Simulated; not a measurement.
Run report: Si₁₆CO, single-point calculation

The run: single-point calculation of Si₁₆CO (slab, 18 atoms in the cell). Method and program: DFT PBE, scalar-relativistic, plane waves, PAW, PAW set soft_1, no spin polarisation.

The structure derives from a Materials Project entry. Figures and captions count atoms from 1; the log counts them from 0 in places.

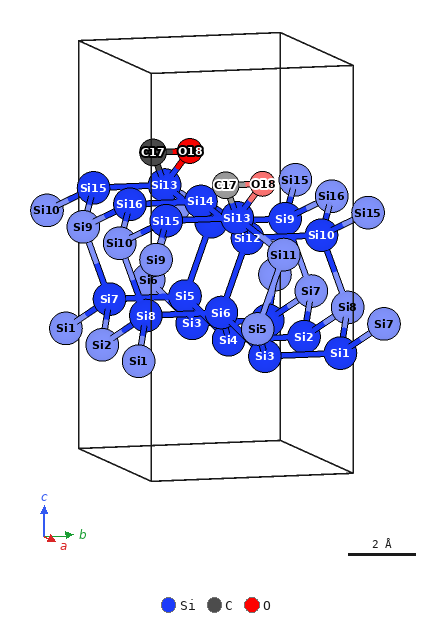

**Figure 1.** The structure (ball-and-stick view of the cell of the calculation, with the vacuum cut short, seen slightly off an axis; neighbours outside the cell are drawn fainter; atoms are numbered from 1 in the order of the input). An atom can appear more than once, as a periodic image.

## Results in brief

- outcome: converged
- electrons treated: 74
- free energy: −10977.5929 eV
- work function, top face: 4.28 eV
- work function, bottom face: 4.78 eV
- Fermi energy: −1.149 eV
- gap on the k-point mesh: none (metallic)
- work function (upper face): 4.28 eV
- largest force (length of the vector): 9.667 eV/Å
- hardware: 1 thread of Arm Neoverse V1, 24 GiB of memory available, shared host
- wall time: 89 s
- peak memory: 1.1 GiB

The program warns: the exchange-correlation potential is rough where the density is thin.

## Input
```yaml
crystal:
  lattice:
    - [7.7021643583, 0.0, 0.0]
    - [0.0, 6.3646812258, 0.0]
    - [0.0, 0.0, 22.2525434812]
  atoms:
    - { symbol: Si, position: [0.0, 0.9370679252, 0.1797547325] }
    - { symbol: Si, position: [0.5, 0.9370679252, 0.1797547325] }
    - { symbol: Si, position: [0.0, 0.5629320748, 0.1797547325] }
    - { symbol: Si, position: [0.5, 0.5629320748, 0.1797547325] }
    - { symbol: Si, position: [0.25, 0.4370679252, 0.2297135908] }
    - { symbol: Si, position: [0.75, 0.4370679252, 0.2297135908] }
    - { symbol: Si, position: [0.25, 0.0629320748, 0.2297135908] }
    - { symbol: Si, position: [0.75, 0.0629320748, 0.2297135908] }
    - { symbol: Si, position: [0.25, 0.9333044677, 0.3302593496] }
    - { symbol: Si, position: [0.75, 0.9333044677, 0.3302593496] }
    - { symbol: Si, position: [0.25, 0.5666955323, 0.3302593496] }
    - { symbol: Si, position: [0.75, 0.5666955323, 0.3302593496] }
    - { symbol: Si, position: [0.0, 0.425990753, 0.3708584364] }
    - { symbol: Si, position: [0.5, 0.425990753, 0.3708584364] }
    - { symbol: Si, position: [0.0, 0.074009247, 0.3708584364] }
    - { symbol: Si, position: [0.5, 0.074009247, 0.3708584364] }
    - { symbol: C, position: [0.1666666667, 0.3086635843, 0.4243354693] }
    - { symbol: O, position: [0.1666666667, 0.4909193736, 0.4243354693] }
basis:
  ecutwfc: 420
kpoints:
  mp_grid: { grid: [4, 4, 1] }
hamiltonian:
  xc: pbe
  pseudopotentials: { kind: paw, paw: { folder: soft_1 } }
scf:
  occupations: { method: gaussian, width: 0.05 }
output:
  forces: true
  eigenvalues: true
  write_density: true
  write_potential: true
  elf: true
  volumetric_format: npy
efield:
  axis: 3
  dipole_correction: true
  ramp_width: 0.04
```

Launched with:
```bash
dft run input.yaml --threads 1 --pin off --max-ram 3072MiB --backend cpu --events-out ev --progress --plain --runs-dir out
```

## What the program printed
```
Engine: dft, aarch64-unknown-linux-gnu
Pseudopotentials: kind: paw
Pseudopotential: Si, paw, valence charge 4, recommended cutoff 420 eV (normal), [file]
Pseudopotential: C, paw, valence charge 4, recommended cutoff 420 eV (normal), [file]
Pseudopotential: O, paw, valence charge 6, recommended cutoff 420 eV (normal), [file]
Functional definition: PBE
  parameter kappa = 0.804
  parameter beta = 0.06672455060314922
  exchange = pbe_x(kappa = kappa, mu = beta*pi^2/3)
  correlation = pbe_c(beta = beta)
Crystal: 18 atoms, lattice volume = 1090.860 Å³
Basis set: ecut = 420 eV, 21327 PW (Γ), exchange–correlation on 108×90×300 points (8 copies of the dense FFT grid, shifted against one another)
Bands: 55, of which v1, the nominal top of the filled ones, is band 37 counted from 1 (36 counted from 0)
Symmetry: 1 space group operations
Space group: P1 (ITA 1), of the structure as read, at distance tolerance 1.0e-4 Å
k-points: 10 of 16 (time reversal used)
Non-local potential: Si, projectors of the file, l = 0: 2, l = 1: 2, l = 2: 1
Non-local potential: C, projectors of the file, l = 0: 2, l = 1: 2, l = 2: 1
Non-local potential: O, projectors of the file, l = 0: 2, l = 1: 2, l = 2: 1
PAW form: soft (Blöchl's): semilocal exchange-correlation on the pseudo side does not see the compensation charge
PAW one-centre angular grid: Si, 110 points (default); XC on 64 Gauss nodes
PAW one-centre angular grid: C, 110 points (default); XC on 64 Gauss nodes
PAW one-centre angular grid: O, 110 points (default); XC on 64 Gauss nodes
Initial density: superposition of atomic densities (neutral atoms: chi_scale 0, normalization atom)
Initial wavefunctions: pseudopotential atomic-orbital guess
Functional: x = pbe(κ = 0.804, μ = 0.2195149727645171), c = pbe(β = 0.06672455060314922)
SCF iter   1: F=—  HF=-10980.704163 eV  |F-HF|=—  |Δ(HF+E_count)|=         —  Δρ=3.04e-2  dr2=1.23e1  ethr=3.10e-3  p=-0.000 e·Å  D=-5.31e-9 V/Å  ΔV_dip=0.00 eV  dr2_dipole=5.95e-3  V_vac-E_F(+/−)=6.16/6.16 eV  ⟨swp⟩=9.6  Hψ=3516  notcnv=0  defer=24
efield: sawtooth ramp at fractional position 0.7820 (placed from the atoms, in the widest stretch of the axis that holds none; the zero of the levels goes with the place), width 0.0400; the density the first Hamiltonian is built on has a dipole p = -0.000 e·Å; the dipole correction subtracts the counter field D = -5.31e-9 V/Å, which shifts the + side's vacuum level by +0.00 eV against the − side's; the planar-averaged density in the ramp window peaks in size at 8.3e-8 e/Å³
preconditioner: auto → LDOS  [insulator: Δε(μ)=0.054 eV  Ē_g=7.885 eV  σ=0.050 eV  W_gap=0.55  n_scr=102 (ndim 8)  ℏωp=9.5 eV  f_vac=0.589  D(μ)=5.53/eV (n_scr^D=12)  ε∞_Penn≈2.5  β→1.0]
SCF iter   2: F=—  HF=-10978.757103 eV  |F-HF|=—  |Δ(HF+E_count)|=    1.95e0  Δρ=1.46e-2  dr2=8.87e0  ethr=3.10e-3  p=0.351 e·Å  D=5.83e-2 V/Å  ΔV_dip=-1.30 eV  dr2_dipole=1.76e0  V_vac-E_F(+/−)=3.47/4.77 eV  ⟨swp⟩=5.2  Hψ=1440  notcnv=0  defer=113
SCF iter   3: F=—  HF=-10977.637702 eV  |F-HF|=—  |Δ(HF+E_count)|=    1.12e0  Δρ=3.30e-3  dr2=2.86e-1  ethr=3.10e-3  p=0.137 e·Å  D=2.28e-2 V/Å  ΔV_dip=-0.51 eV  dr2_dipole=5.39e-3  V_vac-E_F(+/−)=4.55/5.06 eV  ⟨swp⟩=3.8  Hψ=1018  notcnv=0  defer=113
SCF iter   4: F=—  HF=-10977.599601 eV  |F-HF|=—  |Δ(HF+E_count)|=   3.81e-2  Δρ=1.43e-3  dr2=4.43e-2  ethr=3.86e-4  p=0.153 e·Å  D=2.54e-2 V/Å  ΔV_dip=-0.56 eV  dr2_dipole=2.72e-3  V_vac-E_F(+/−)=4.31/4.87 eV  ⟨swp⟩=3.3  Hψ=1091  notcnv=0  defer=114
SCF iter   5: F=—  HF=-10977.592178 eV  |F-HF|=—  |Δ(HF+E_count)|=   7.42e-3  Δρ=3.89e-4  dr2=5.72e-3  ethr=5.99e-5  p=0.142 e·Å  D=2.36e-2 V/Å  ΔV_dip=-0.53 eV  dr2_dipole=6.72e-4  V_vac-E_F(+/−)=4.30/4.83 eV  ⟨swp⟩=2.0  Hψ=848  notcnv=0  defer=114
SCF iter   6: F=—  HF=-10977.592711 eV  |F-HF|=—  |Δ(HF+E_count)|=   5.33e-4  Δρ=1.36e-4  dr2=7.10e-4  ethr=7.72e-6  p=0.141 e·Å  D=2.33e-2 V/Å  ΔV_dip=-0.52 eV  dr2_dipole=1.22e-4  V_vac-E_F(+/−)=4.28/4.80 eV  ⟨swp⟩=2.2  Hψ=658  notcnv=0  defer=114
SCF iter   7: F=—  HF=-10977.592754 eV  |F-HF|=—  |Δ(HF+E_count)|=   4.34e-5  Δρ=5.21e-5  dr2=8.73e-5  ethr=9.59e-7  p=0.138 e·Å  D=2.29e-2 V/Å  ΔV_dip=-0.51 eV  dr2_dipole=6.91e-6  V_vac-E_F(+/−)=4.28/4.79 eV  ⟨swp⟩=2.0  Hψ=750  notcnv=0  defer=114
SCF iter   8: F=—  HF=-10977.592854 eV  |F-HF|=—  |Δ(HF+E_count)|=   9.95e-5  Δρ=1.88e-5  dr2=9.62e-6  ethr=1.18e-7  p=0.137 e·Å  D=2.27e-2 V/Å  ΔV_dip=-0.51 eV  dr2_dipole=6.33e-7  V_vac-E_F(+/−)=4.28/4.79 eV  ⟨swp⟩=2.1  Hψ=771  notcnv=0  defer=114
SCF iter   9: F=—  HF=-10977.592858 eV  |F-HF|=—  |Δ(HF+E_count)|=   3.67e-6  Δρ=7.40e-6  dr2=1.49e-6  ethr=1.30e-8  p=0.136 e·Å  D=2.26e-2 V/Å  ΔV_dip=-0.50 eV  dr2_dipole=2.47e-8  V_vac-E_F(+/−)=4.28/4.79 eV  ⟨swp⟩=2.2  Hψ=726  notcnv=0  defer=114
SCF iter  10: F=-10977.592859 eV  HF=-10977.592859 eV  |F-HF|=2.09e-7  |Δ(HF+E_count)|=   1.59e-6  Δρ=2.01e-6  dr2=8.66e-8  ethr=1.35e-10  p=0.136 e·Å  D=2.26e-2 V/Å  ΔV_dip=-0.50 eV  dr2_dipole=5.40e-11  V_vac-E_F(+/−)=4.28/4.78 eV  ⟨swp⟩=29.7  Hψ=7099  notcnv=0
SCF 1 converged in 10 iterations: F = -10977.592859 eV  dr2 = 8.66e-8
  greatest PAW one-centre occupation: 0.894 electrons in one spin orbital (limit 2), on the O atom at site 17 (counted from 0), in its partial waves of l = 0
```

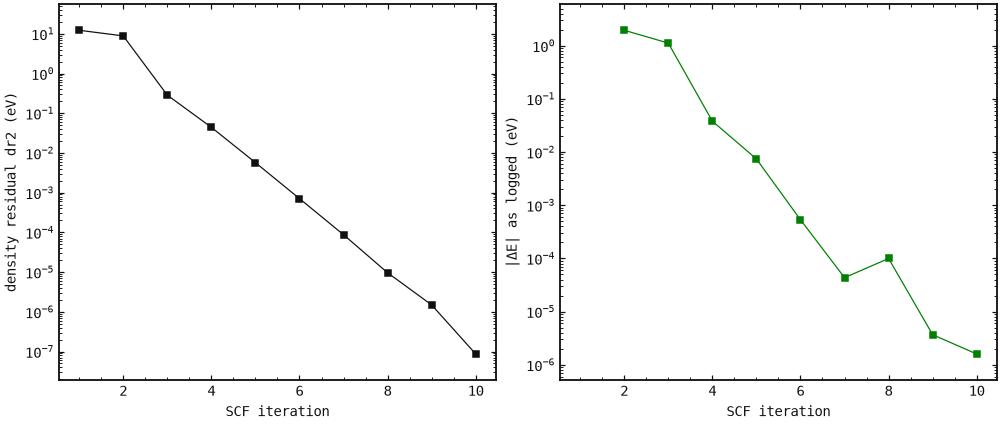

**Figure 2.** Convergence of the self-consistent field: density residual dr2 and size of the energy change against the SCF iteration. The residual falls at every step.

```
WARN: The output density's exchange-correlation potential varies sharply where the density is thin. Do not read a vacuum level from v_tot or v_xc, or from such a field of the output density. On a cell that repeats whose density bears no net charge and no dipole along the vacuum's axis use v_es (v_loc + v_h of the components); under efield.dipole_correction with no amplitude use v_es + v_field, which holds any external_charges[].barrier, or the levels of the report's work_function block, which leave it out; under a non-zero efield.amplitude the vacuum is tilted and has no level; on a cell that repeats and bears such a dipole with no correction it is tilted too, and efield.dipole_correction with no amplitude gives each side of its ramp a level where efield: is served; in a cell that repeats whose density bears a net charge (total_charge, or a fill off its count) it is curved and has none; of a slab under crystal.periodic whose density bears no net charge use v_es, which has a level on each side, short of where the two are joined; of another it falls or rises all the way out and has none; of a slab beside external_charges read slab_vacuum_level instead, which it has where they leave it neutral. The grid or the basis barely resolves most such structure, and the values can differ between equally converged runs; as a rule a tighter scf.convergence.dr2_threshold does not remove it. Where the density itself ripples (under the LDA too) a higher basis.ecutwfc lessens it. The files hold the spikes' plane waves up to the density's cutoff. Files: v_tot_of_output_density and the like, and their columns of v_z.tsv (output.write_potential); v_xc_of_output_density and the like, and their columns of v_comp_z.tsv (output.write_potential_components). Measured: with its Gaussian average of σ = 0.25 Å subtracted twice, the exchange-correlation potential is over 0.1 eV at 4 of the grid points where the equally averaged density (valence and model cores) is under 1e-3 e/Å³, and 0.137 eV at the most among them, at an averaged density of 9.8e-4 e/Å³. The input density's (outcome.potential() and, of a run that writes arrays, v_tot and v_xc) is over 0.1 eV, so measured, at 315 points of its own thin density, 0.163 eV at the most. See output.write_potential in the manual, Limitations
SCF converged after 10 iterations
Free energy (F): -10977.592859 eV
Harris-Foulkes:  -10977.592859 eV  (|F-HF|=2.09e-7)
Internal energy: -10977.586819 eV  (E = F + TS)
E sigma→0 (E₀):  -10977.589839 eV
Entropy (-TS):   -0.006040 eV (-0.336 meV/atom)
Fermi energy:    -1.148782 eV
Dipole field:    D = 0.022597 V/Å  (p = 0.136226 e·Å, saw-weighted, corrected)
Work function:   Φ+ = 4.2818 eV   Φ− = 4.7846 eV
Levels:          The Fermi level and band energies are counted from a zero that moves with the ramp; work functions are not
--- Per-component energies (eV) ---
  E_band       = -522.505242
  E_kinetic    = 895.719310
  E_local      = -19233.148772  (includes V_loc(G=0)·N_el)
  E_nonlocal   = 444.294953
  E_hartree    = 9172.738490
  E_xc         = -1012.579808
  E_vxc        = -900.030148  (∫ρ·V_xc dr)
  E_paw        = -8445.935465  (= ΣΔE_a)
  E_vpaw       = -74.999454  (= ΣTr[D̂ρ^β])
  E_aug_tail   = 0.001421  (compensation charges beyond the density's cutoff)
  E_efield     = 0.001539  (sawtooth field / dipole correction)
  E_vefield    = 0.173343  (∫n·V_field dr)
  E_ewald      = 7201.321513
  E_smearing   = -0.006040  (= −TS)
  E_closure    = 0.000000  (closes the sum)
  Σ components = -10977.592859   (vs F -10977.592859, Δ=0.00e0)
--- Forces (eV/Å), atoms counted from 1 ---
  atom   1  Si    -0.01077287    -0.75938785     0.56675208
  atom   2  Si     0.05945163    -0.70817522     0.56501631
  atom   3  Si     0.07492690     0.79720274     0.69267924
  atom   4  Si     0.01627975     0.73138730     0.59118934
  atom   5  Si     0.17658694     0.15266501    -0.70198145
  atom   6  Si     0.12391641    -0.05899937    -0.63420217
  atom   7  Si     0.01689506     0.00555659    -0.63183806
  atom   8  Si    -0.07590246    -0.06986905    -0.62907801
  atom   9  Si     0.10797861    -0.00783239    -0.05382561
  atom  10  Si    -0.27081976     0.24757402    -0.36170722
  atom  11  Si     0.28446285     0.58585189    -2.57836028
  atom  12  Si    -0.56412753     0.20586083     0.10431155
  atom  13  Si    -2.26675204     1.10744597    -3.86899020
  atom  14  Si     0.42895425    -0.12413866    -0.18116108
  atom  15  Si     0.55684458    -0.30580474     1.00412018
  atom  16  Si    -0.16004245     0.19299519     0.10197729
  atom  17  C      2.12424828    -9.20541907     2.04930286
  atom  18  O     -0.62211042     7.21307730     3.96576252
  max |Σ_I F_I| component: 3.27e-5 eV/Å
--- Band table (eV; the first three rows and the last of 10) ---
  k-point 0: bands = ["-27.9752", "-13.5581", "-13.1889", "-12.3972", "-11.5576", "-11.3070", "-10.7608", "-10.1317", "-9.8211", "-9.4485", "-9.1982", "-8.9393", "-8.7852", "-8.4093", "-7.9250", "-7.4077", "-6.8785", "-6.7740", "-6.4058", "-5.5228", "-5.4330", "-5.0314", "-4.9047", "-4.5080", "-4.1927", "-3.8901", "-3.8284", "-3.2800", "-2.8931", "-2.7464", "-2.4852", "-2.4489", "-2.2518", "-1.9161", "-1.7781", "-1.3638", "-1.2213", "-0.9526", "-0.7779", "-0.4224", "-0.2604", "0.1188", "0.4745", "0.5063", "0.8782", "1.2583", "1.6435", "1.7262", "1.8249", "1.9153", "2.0688", "2.1870", "2.2515", "2.5425", "2.6874"]
  k-point 1: bands = ["-27.9751", "-13.4973", "-13.2144", "-12.2707", "-11.4677", "-11.1818", "-11.0470", "-10.3279", "-9.8739", "-9.6982", "-9.4021", "-9.3489", "-8.5691", "-7.9823", "-7.7105", "-7.3261", "-7.1332", "-6.8985", "-6.3645", "-5.4566", "-4.9144", "-4.8598", "-4.5622", "-4.0360", "-3.9387", "-3.6976", "-3.3954", "-3.2784", "-3.0203", "-2.9642", "-2.7550", "-2.6786", "-2.2802", "-2.0253", "-1.7927", "-1.6348", "-1.3286", "-1.0920", "-0.8354", "-0.5595", "-0.2442", "0.1427", "0.2340", "0.4343", "0.5562", "1.0452", "1.2001", "1.5718", "1.7175", "1.8619", "1.9926", "2.2303", "2.3176", "2.5316", "2.6640"]
  k-point 2: bands = ["-27.9751", "-13.4203", "-13.2541", "-11.9092", "-11.8105", "-11.2063", "-10.6559", "-10.6259", "-10.3500", "-9.7601", "-9.6464", "-9.2819", "-8.3214", "-7.9430", "-7.7910", "-7.7016", "-7.2369", "-6.4681", "-5.8553", "-5.3006", "-5.0527", "-4.2950", "-3.7898", "-3.7496", "-3.6260", "-3.5624", "-3.4740", "-3.4309", "-3.3248", "-3.1969", "-2.9328", "-2.3660", "-2.2869", "-2.2431", "-2.1100", "-1.8472", "-1.4208", "-1.2125", "-0.7511", "-0.5092", "-0.3929", "-0.1079", "0.2178", "0.5547", "0.6817", "0.7610", "0.8470", "1.0594", "1.2254", "1.2730", "1.6619", "1.8908", "1.9313", "2.1729", "2.5262"]
  k-point 9: bands = ["-27.9751", "-13.4028", "-13.2296", "-11.8483", "-11.5288", "-11.3361", "-11.1596", "-10.5932", "-10.1907", "-10.1543", "-10.0027", "-9.4652", "-7.9169", "-7.2834", "-7.1640", "-6.9336", "-6.6409", "-6.0020", "-5.9365", "-5.7705", "-5.7095", "-4.7580", "-4.4668", "-4.2740", "-3.9664", "-3.9446", "-3.8107", "-3.6396", "-3.4183", "-3.4134", "-3.1161", "-3.0829", "-2.8413", "-1.9096", "-1.7338", "-1.5995", "-1.4906", "-1.0606", "-0.8083", "-0.7338", "-0.3485", "-0.1144", "0.3421", "1.1049", "1.2501", "1.5365", "1.6166", "2.0662", "2.1105", "2.1519", "2.5013", "2.7263", "2.8252", "3.1245", "3.2410"]
```

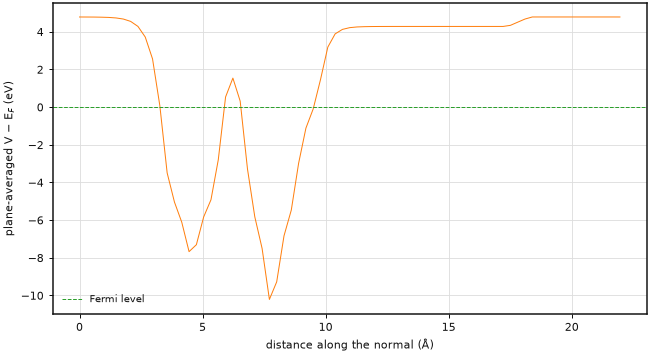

**Figure 3.** Plane average of the electrostatic potential energy of an electron across the cell, from the Fermi level. The vacuum level lies 4.28 eV above the Fermi level on the upper side and 4.78 eV on the lower.

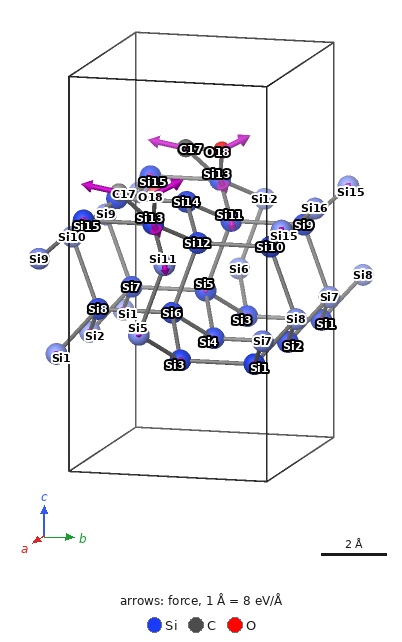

**Figure 4.** Forces on the atoms as pink arrows (ball-and-stick view of the cell of the calculation, with the vacuum cut short, seen slightly off an axis; neighbours outside the cell are drawn fainter; atoms are numbered from 1 in the order of the input); the smallest are left out. The largest act on C17 (9.67 eV/Å); O18 (8.25 eV/Å); Si13 (4.62 eV/Å). The geometry is not a stationary point of this energy.

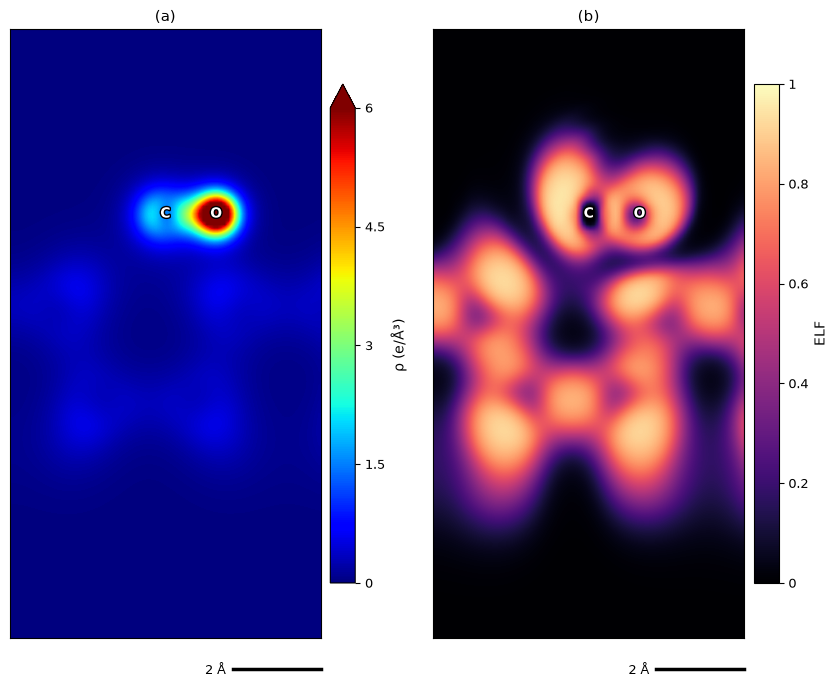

**Figure 5.** (a) valence pseudo-density; (b) ELF on the (100) plane of the calculation cell, a cut from vacuum to vacuum. Atoms in the plane: C and O. C–O (1.16 Å): ρ is about 3.8 e/Å³ halfway; the ELF peaks at about 0.85 between the atoms (inside overlapping PAW spheres, so only a guide) (a double or triple bond). The density dies away to nearly zero in the vacuum. Core electrons are frozen (PAW), so the fields are smoothed inside the atomic spheres.
